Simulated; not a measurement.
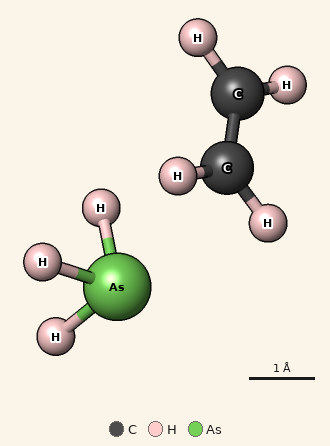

Fig. 1: The input geometry (ball-and-stick view, seen at a tilt). Bond lengths as drawn: As–H 1.49 to 1.50 Å, C–C 1.32 Å and C–H 1.08 Å.

Geometry relaxation, with input and output: C2H7As

C2H7As, computed with RKS PBE-D4/def2-SVP.

Figures and captions count atoms from 1; the log counts them from 0 in places.

The program's output
```
Functional definition: PBE
  name "PBE"
  cite "Perdew, Burke & Ernzerhof, Phys. Rev. Lett. 77, 3865 (1996) doi:10.1103/PhysRevLett.77.3865"
  parent pbe
  parameter kappa = 0.804
  parameter beta = 0.06672455060314922
  exchange = pbe_x(kappa = kappa, mu = beta*pi^2/3)
  correlation = pbe_c(beta = beta)
1085 factors; their error is unknown
mean field evaluation 1: about -63000.0370 eV, gradient 4.9e1 eV
mean field evaluation 2: about -62994.0992 eV, gradient 6.7e1 eV
mean field evaluation 4: about -63006.4942 eV, gradient 4.3e0 eV
mean field evaluation 8: about -63006.5438 eV, gradient 3.1e-1 eV
mean field evaluation 16: about -63006.4836 eV, gradient 1.2e-4 eV
mean field -63006.48359166 eV, -2315.4455646650 hartree, gradient 5.3e-5 eV, S^2 0.000000; 0 other end points of the search recorded, 0 dependent functions left out
the calculation of the forces begins
reference -63006.48362389 eV, -2315.4455658496 hartree; 26, 26 occupied and 69, 69 virtual orbitals, 1085 factors
relax step   1: F+E_penalty+E_count = -63006.63022808 eV  Δ(F+E_penalty+E_count) = +0.000e0 eV  max|allowed force component| = 9.586e-1 eV/Å  Δτ_max = 0.0000 Å  (26 SCF iters, accepted)
these checks for a lower state are left out or cut short: starts, cluster_reference, orbital_swaps, neighbouring_geometries, increment
1085 factors; their error is unknown
mean field -63006.60959592 eV, -2315.4501952363 hartree, gradient 1.0e-5 eV, S^2 0.000000; 0 other end points of the search recorded, 0 dependent functions left out
[... from here on the field's lines of each further geometry are left out, up to the last ...]
relax step   2: F+E_penalty+E_count = -63006.74527576 eV  Δ(F+E_penalty+E_count) = -1.150e-1 eV  max|allowed force component| = 3.293e-1 eV/Å  Δτ_max = 0.1941 Å  (28 SCF iters, accepted)
relax step   3: F+E_penalty+E_count = -63006.74470335 eV  Δ(F+E_penalty+E_count) = +5.724e-4 eV  max|allowed force component| = 3.125e-1 eV/Å  Δτ_max = 0.0695 Å  (27 SCF iters, rejected (line search))
relax step   4: F+E_penalty+E_count = -63006.76247650 eV  Δ(F+E_penalty+E_count) = -1.720e-2 eV  max|allowed force component| = 5.447e-2 eV/Å  Δτ_max = 0.0331 Å  (27 SCF iters, accepted)
relax step   5: F+E_penalty+E_count = -63006.76541020 eV  Δ(F+E_penalty+E_count) = -2.934e-3 eV  max|allowed force component| = 1.961e-2 eV/Å  Δτ_max = 0.0611 Å  (27 SCF iters, accepted)
relax step   6: F+E_penalty+E_count = -63006.76762609 eV  Δ(F+E_penalty+E_count) = -2.216e-3 eV  max|allowed force component| = 2.319e-1 eV/Å  Δτ_max = 0.1464 Å  (26 SCF iters, accepted)
relax step   7: F+E_penalty+E_count = -63006.76891912 eV  Δ(F+E_penalty+E_count) = -1.293e-3 eV  max|allowed force component| = 1.348e-1 eV/Å  Δτ_max = 0.0204 Å  (30 SCF iters, accepted)
relax step   8: F+E_penalty+E_count = -63006.77004582 eV  Δ(F+E_penalty+E_count) = -1.127e-3 eV  max|allowed force component| = 4.931e-3 eV/Å  Δτ_max = 0.0470 Å  (28 SCF iters, accepted)
relax step   9: F+E_penalty+E_count = -63006.77054661 eV  Δ(F+E_penalty+E_count) = -5.008e-4 eV  max|allowed force component| = 8.606e-2 eV/Å  Δτ_max = 0.1180 Å  (26 SCF iters, accepted)
relax step  10: F+E_penalty+E_count = -63006.77101007 eV  Δ(F+E_penalty+E_count) = -4.635e-4 eV  max|allowed force component| = 3.855e-2 eV/Å  Δτ_max = 0.0203 Å  (29 SCF iters, accepted)
relax step  11: F+E_penalty+E_count = -63006.77153435 eV  Δ(F+E_penalty+E_count) = -5.243e-4 eV  max|allowed force component| = 3.822e-2 eV/Å  Δτ_max = 0.0442 Å  (28 SCF iters, accepted)
relax step  12: F+E_penalty+E_count = -63006.77186513 eV  Δ(F+E_penalty+E_count) = -3.308e-4 eV  max|allowed force component| = 5.579e-2 eV/Å  Δτ_max = 0.0426 Å  (28 SCF iters, accepted)
relax step  13: F+E_penalty+E_count = -63006.77189832 eV  Δ(F+E_penalty+E_count) = -3.319e-5 eV  max|allowed force component| = 9.504e-2 eV/Å  Δτ_max = 0.0657 Å  (27 SCF iters, accepted)
relax step  14: F+E_penalty+E_count = -63006.77228997 eV  Δ(F+E_penalty+E_count) = -3.916e-4 eV  max|allowed force component| = 4.905e-2 eV/Å  Δτ_max = 0.0200 Å  (29 SCF iters, accepted)
relax step  15: F+E_penalty+E_count = -63006.77260799 eV  Δ(F+E_penalty+E_count) = -3.180e-4 eV  max|allowed force component| = 1.554e-2 eV/Å  Δτ_max = 0.0214 Å  (29 SCF iters, accepted)
relax step  16: F+E_penalty+E_count = -63006.77319272 eV  Δ(F+E_penalty+E_count) = -5.847e-4 eV  max|allowed force component| = 6.565e-2 eV/Å  Δτ_max = 0.0880 Å  (27 SCF iters, accepted)
relax step  17: F+E_penalty+E_count = -63006.77158317 eV  Δ(F+E_penalty+E_count) = +1.610e-3 eV  max|allowed force component| = 2.453e-1 eV/Å  Δτ_max = 0.1304 Å  (27 SCF iters, rejected (line search))
relax step  18: F+E_penalty+E_count = -63006.76855577 eV  Δ(F+E_penalty+E_count) = +4.637e-3 eV  max|allowed force component| = 1.798e-1 eV/Å  Δτ_max = 0.0287 Å  (28 SCF iters, rejected (line search))
the calculation of the forces begins
reference -63006.62856710 eV, -2315.4508924143 hartree; 26, 26 occupied and 69, 69 virtual orbitals, 1085 factors
relax step  19: F+E_penalty+E_count = -63006.77354355 eV  Δ(F+E_penalty+E_count) = -3.508e-4 eV  max|allowed force component| = 1.356e-2 eV/Å  Δτ_max = 0.0138 Å  (29 SCF iters, accepted)
1085 factors; their error is unknown
mean field evaluation 160: about -63006.6285 eV, gradient 5.4e-4 eV
```

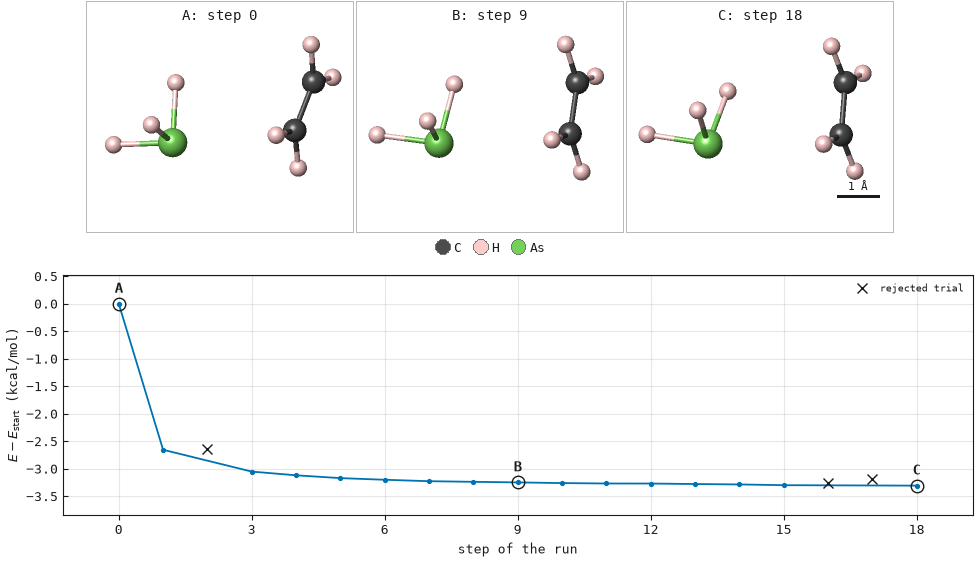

Fig. 2: Frames of the relaxation (ball-and-stick view, seen at a tilt) above the curves, on which the letters mark them (the first geometry is step 0 here and step 1 in the log).

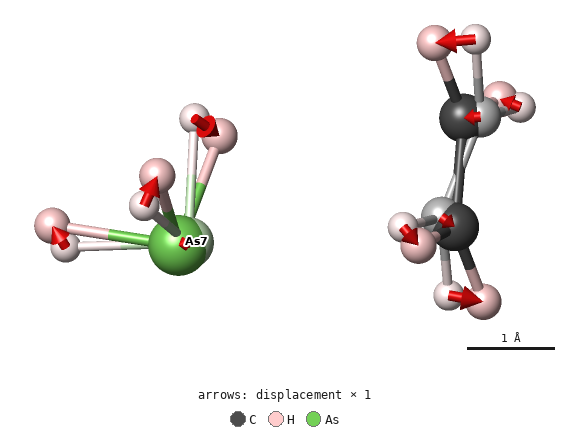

Fig. 3: Start (faint) and end (solid) with the displacements as red arrows, at true length (ball-and-stick view, seen at a tilt). The two geometries are laid on each other by the best rigid fit. H4 moves most after the best rigid fit: 0.47 Å. By element the largest moves are H 0.47 Å, C 0.20 Å, As 0.13 Å. Distances before and after: As7–H10 1.498 → 1.545 Å, As7–H9 1.495 → 1.539 Å, As7–H8 1.497 → 1.539 Å, C1–H3 1.078 → 1.102 Å. Among the angles that change: H8–As7–H10 89.2° → 91.3°. After 18 geometry steps the energy has fallen by 3.30 kcal/mol. Largest force component: 0.96 eV/Å at the start, 0.014 eV/Å at the end. The line search rejected the trial steps at points 2, 16, 17 (counted from 0) and went back. (Atoms are counted from 1 in the order of the input.)

```
mean field -63006.62853437 eV, -2315.4508912114 hartree, gradient 1.3e-5 eV, S^2 0.000000; 1 other end points of the search recorded, 0 dependent functions left out
the calculation of the forces begins
reference -63006.62856710 eV, -2315.4508924143 hartree; 26, 26 occupied and 69, 69 virtual orbitals, 1085 factors
Total energy: -63006.77357628 eV, -2315.4562214033 hartree
Atom 0 at     0.282759     0.539514    -1.548589 Å, force    -0.012615    -0.005415    -0.000220 eV/Å
Atom 1 at    -0.443514    -0.585246    -1.456239 Å, force     0.013556     0.004695    -0.001714 eV/Å
Atom 2 at    -0.193495     1.530879    -1.624497 Å, force     0.003786     0.001704    -0.000233 eV/Å
Atom 3 at     1.384842     0.520103    -1.550235 Å, force     0.005974    -0.000303     0.000582 eV/Å
Atom 4 at     0.032046    -1.576957    -1.380625 Å, force    -0.003035    -0.001297     0.000271 eV/Å
Atom 5 at    -1.545255    -0.566279    -1.454144 Å, force    -0.007514     0.000413     0.001509 eV/Å
Atom 6 at    -0.439139    -0.224361     2.045867 Å, force     0.006771     0.006973     0.000934 eV/Å
Atom 7 at     0.952283    -0.804488     1.733907 Å, force    -0.004035     0.009066     0.004120 eV/Å
Atom 8 at     0.035312     1.198852     1.701845 Å, force    -0.003535    -0.008875    -0.004438 eV/Å
Atom 9 at    -0.065639    -0.031919     3.532809 Å, force     0.000649    -0.006960    -0.000810 eV/Å
Dipole moment:     0.066567     0.032354    -0.047795 e Å
```

Trajectory as extended XYZ (Å, eV, eV/Å), 10 of the 19 frames kept, from step=1 to step=19
```
10
Properties=species:S:1:pos:R:3:forces:R:3 step=1 energy=-63006.63023
C     0.2289    0.5981   -1.7290    0.2877   0.5176  -0.2337
C    -0.3369   -0.5184   -1.3154   -0.3766  -0.5601   0.0918
H    -0.3300    1.5132   -1.8361   -0.4822   0.7620  -0.0661
H     1.2728    0.6481   -1.9943    0.8646   0.0213  -0.1699
H     0.2180   -1.4393   -1.2259    0.4469  -0.7235   0.0947
H    -1.3895   -0.5699   -1.0765   -0.7305  -0.0291   0.1852
As   -0.4720   -0.1445    1.9589   -0.9586  -0.1427  -0.4908
H     0.7239   -1.0431    1.9141    0.5911  -0.5712  -0.1332
H     0.4310    1.0421    1.8542    0.4141   0.7222  -0.1872
H    -0.3460   -0.0862    3.4501   -0.0564   0.0036   0.9092
10
Properties=species:S:1:pos:R:3:forces:R:3 step=3 energy=-63006.74470 accepted=F
C     0.2369    0.6115   -1.7496    0.0361   0.0040  -0.2611
C    -0.3552   -0.5392   -1.3888   -0.0746  -0.1997  -0.3125
H    -0.3402    1.5442   -1.8919    0.0531  -0.0744   0.1510
H     1.3123    0.6628   -2.0109   -0.1363  -0.0194   0.1744
H     0.2042   -1.4964   -1.3502   -0.0600   0.2212   0.1384
H    -1.4488   -0.6096   -1.2298    0.1898   0.0662   0.1156
As   -0.4593   -0.1295    2.0914   -0.0256  -0.0066  -0.0168
H     0.7500   -1.0808    1.9806   -0.0229   0.0556   0.0187
H     0.4371    1.1128    1.9179   -0.0122  -0.0553   0.0238
H    -0.3369   -0.0758    3.6314    0.0526   0.0085  -0.0314
10
Properties=species:S:1:pos:R:3:forces:R:3 step=5 energy=-63006.76541
C     0.2362    0.6022   -1.7463   -0.0083  -0.0154   0.0100
C    -0.3632   -0.5539   -1.4225   -0.0052   0.0135  -0.0046
H    -0.3313    1.5431   -1.8369    0.0029  -0.0023   0.0063
H     1.3201    0.6592   -1.9366    0.0196   0.0055  -0.0012
H     0.2018   -1.4965   -1.3349    0.0050   0.0010   0.0016
H    -1.4472   -0.6106   -1.2333   -0.0094  -0.0054  -0.0013
As   -0.4792   -0.1292    2.0841    0.0045  -0.0003   0.0044
H     0.7361   -1.0643    1.9389   -0.0076   0.0049  -0.0089
H     0.4083    1.1110    1.8735   -0.0107  -0.0045  -0.0054
H    -0.2815   -0.0610    3.6142    0.0093   0.0031  -0.0010
10
Properties=species:S:1:pos:R:3:forces:R:3 step=7 energy=-63006.76892
C     0.2480    0.5933   -1.6604   -0.0606  -0.1297   0.0284
C    -0.3711   -0.5746   -1.4193    0.0138   0.1348  -0.0104
H    -0.3129    1.5398   -1.7298    0.0188   0.0061  -0.0022
H     1.3398    0.6478   -1.7978    0.0195   0.0303  -0.0036
H     0.1861   -1.5220   -1.3477    0.0145  -0.0296  -0.0041
H    -1.4628   -0.6308   -1.2804   -0.0075  -0.0156  -0.0052
As   -0.5043   -0.1213    2.0669    0.0637   0.0169   0.0557
H     0.7112   -1.0381    1.8265   -0.0227   0.0238  -0.0032
H     0.3377    1.1338    1.7663   -0.0208  -0.0304  -0.0039
H    -0.1716   -0.0277    3.5758   -0.0186  -0.0066  -0.0514
10
Properties=species:S:1:pos:R:3:forces:R:3 step=9 energy=-63006.77055
C     0.2531    0.5742   -1.5841    0.0164  -0.0170   0.0054
C    -0.3982   -0.5911   -1.4360    0.0237   0.0293  -0.0025
H    -0.2857    1.5333   -1.6590   -0.0105  -0.0061  -0.0007
H     1.3557    0.6285   -1.6347   -0.0861  -0.0403   0.0068
H     0.1437   -1.5487   -1.3595   -0.0104   0.0060  -0.0037
H    -1.4996   -0.6444   -1.3833    0.0643   0.0267  -0.0095
As   -0.4950   -0.1239    2.0532    0.0363   0.0008   0.0131
H     0.7475   -0.9836    1.7559   -0.0091   0.0120  -0.0119
H     0.2698    1.1670    1.7075   -0.0075  -0.0157  -0.0027
H    -0.0911   -0.0114    3.5401   -0.0170   0.0043   0.0058
10
Properties=species:S:1:pos:R:3:forces:R:3 step=11 energy=-63006.77153
C     0.2520    0.5685   -1.5729    0.0334   0.0231  -0.0114
C    -0.4099   -0.5909   -1.4462   -0.0382  -0.0267  -0.0069
H    -0.2764    1.5315   -1.6650   -0.0048   0.0002   0.0108
H     1.3533    0.6070   -1.5915    0.0141   0.0054  -0.0022
H     0.1181   -1.5549   -1.3602    0.0035   0.0035   0.0088
H    -1.5110   -0.6295   -1.4269   -0.0074  -0.0061  -0.0008
As   -0.4752   -0.1414    2.0507   -0.0058  -0.0021   0.0037
H     0.7996   -0.9526    1.7590    0.0053   0.0011  -0.0002
H     0.2430    1.1762    1.7108   -0.0014   0.0024  -0.0024
H    -0.0934   -0.0139    3.5423    0.0013  -0.0007   0.0006
10
Properties=species:S:1:pos:R:3:forces:R:3 step=13 energy=-63006.77190
C     0.2597    0.5523   -1.5377    0.0323  -0.0571  -0.0012
C    -0.4340   -0.5954   -1.4664   -0.0454   0.0482  -0.0107
H    -0.2433    1.5290   -1.6338    0.0073  -0.0137   0.0017
H     1.3632    0.5653   -1.5023   -0.0557   0.0063   0.0014
H     0.0676   -1.5730   -1.3709   -0.0039   0.0192  -0.0017
H    -1.5375   -0.6090   -1.5034    0.0668  -0.0026   0.0090
As   -0.4540   -0.1742    2.0489    0.0950   0.0333  -0.0211
H     0.8810   -0.8840    1.7388   -0.0585   0.0359   0.0071
H     0.1530    1.1997    1.6941   -0.0313  -0.0682   0.0126
H    -0.0555   -0.0107    3.5329   -0.0067  -0.0011   0.0028
10
Properties=species:S:1:pos:R:3:forces:R:3 step=15 energy=-63006.77261
C     0.2650    0.5514   -1.5490    0.0043  -0.0112  -0.0014
C    -0.4321   -0.5918   -1.4622   -0.0155   0.0070   0.0016
H    -0.2359    1.5295   -1.6368    0.0050   0.0014  -0.0006
H     1.3671    0.5596   -1.5343    0.0070   0.0087   0.0007
H     0.0673   -1.5706   -1.3738    0.0010  -0.0005  -0.0019
H    -1.5341   -0.6005   -1.4765   -0.0008  -0.0052   0.0025
As   -0.4543   -0.1814    2.0514    0.0145  -0.0014  -0.0016
H     0.8857   -0.8742    1.7428   -0.0084   0.0074   0.0010
H     0.1366    1.1960    1.7006   -0.0059  -0.0074   0.0028
H    -0.0651   -0.0178    3.5379   -0.0011   0.0013  -0.0031
10
Properties=species:S:1:pos:R:3:forces:R:3 step=17 energy=-63006.77158 accepted=F
C     0.3057    0.5269   -1.5541   -0.0642   0.0187  -0.0190
C    -0.4530   -0.5746   -1.4418    0.0806  -0.0255  -0.0216
H    -0.1459    1.5317   -1.6147    0.0357  -0.0132   0.0077
H     1.4060    0.4735   -1.5949   -0.0021   0.0046   0.0118
H    -0.0033   -1.5805   -1.3873   -0.0287   0.0129   0.0078
H    -1.5526   -0.5227   -1.4079   -0.0234   0.0012   0.0101
As   -0.4267   -0.2740    2.0386    0.2453   0.1331  -0.0534
H     1.0252   -0.7257    1.7286   -0.1933   0.0728   0.0369
H    -0.0815    1.2006    1.7057   -0.0387  -0.1905   0.0282
H    -0.0736   -0.0550    3.5280   -0.0111  -0.0142  -0.0087
10
Properties=species:S:1:pos:R:3:forces:R:3 step=19 energy=-63006.77354
C     0.2828    0.5395   -1.5486   -0.0126  -0.0054  -0.0002
C    -0.4435   -0.5852   -1.4562    0.0136   0.0047  -0.0017
H    -0.1935    1.5309   -1.6245    0.0038   0.0017  -0.0002
H     1.3848    0.5201   -1.5502    0.0060  -0.0003   0.0006
H     0.0320   -1.5770   -1.3806   -0.0030  -0.0013   0.0003
H    -1.5453   -0.5663   -1.4541   -0.0075   0.0004   0.0015
As   -0.4391   -0.2244    2.0459    0.0068   0.0070   0.0009
H     0.9523   -0.8045    1.7339   -0.0040   0.0091   0.0041
H     0.0353    1.1989    1.7018   -0.0035  -0.0089  -0.0044
H    -0.0656   -0.0319    3.5328    0.0006  -0.0070  -0.0008
```

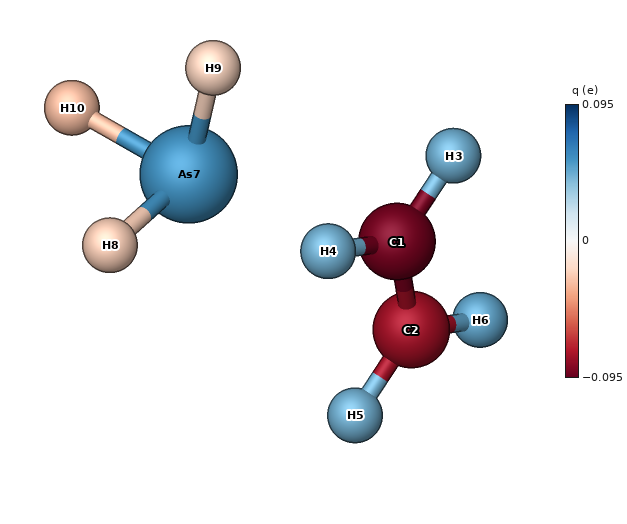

Fig. 4: Mulliken charges, as the colour of each atom (ball-and-stick view, seen at an oblique angle; atoms are numbered from 1 in the order of the input; Mulliken charges depend strongly on the basis). By element: C −0.09 to −0.08, H −0.03 to +0.05 and As +0.06 e.

The run was set up as follows.

The input
```yaml
crystal:
  periodic: [false, false, false]
  atoms:
    - {symbol: C, position_ang: [0.228900, 0.598100, -1.729000]}
    - {symbol: C, position_ang: [-0.336900, -0.518400, -1.315400]}
    - {symbol: H, position_ang: [-0.330000, 1.513200, -1.836100]}
    - {symbol: H, position_ang: [1.272800, 0.648100, -1.994300]}
    - {symbol: H, position_ang: [0.218000, -1.439300, -1.225900]}
    - {symbol: H, position_ang: [-1.389500, -0.569900, -1.076500]}
    - {symbol: As, position_ang: [-0.472000, -0.144500, 1.958900]}
    - {symbol: H, position_ang: [0.723900, -1.043100, 1.914100]}
    - {symbol: H, position_ang: [0.431000, 1.042100, 1.854200]}
    - {symbol: H, position_ang: [-0.346000, -0.086200, 3.450100]}
basis:
  gaussian: {orbitals: def2-SVP}
hamiltonian: {xc: pbe, dispersion: d4}
relax: {f_tol: 0.03, max_steps: 250}
```

Command:
```bash
dft run in.yaml --threads 4 --pin off --events-out ev --progress --plain --max-ram 9574MiB
```

Key numbers

| quantity | value |
| --- | --- |
| outcome | converged |
| total energy | −63006.7736 eV |
| mean-field energy | −63006.6286 eV |
| dispersion energy | −0.1450 eV |
| SCF solution under orbital rotations | stable |
| largest force (length of the vector) at the end | 0.014 eV/Å |
| dipole moment | 0.42 D |
| hardware | 4 threads of AMD EPYC, 15 GiB of memory available, shared host |
| wall time | 7.5 s (CPU time 24 s) |
| peak memory | 0.15 GiB |
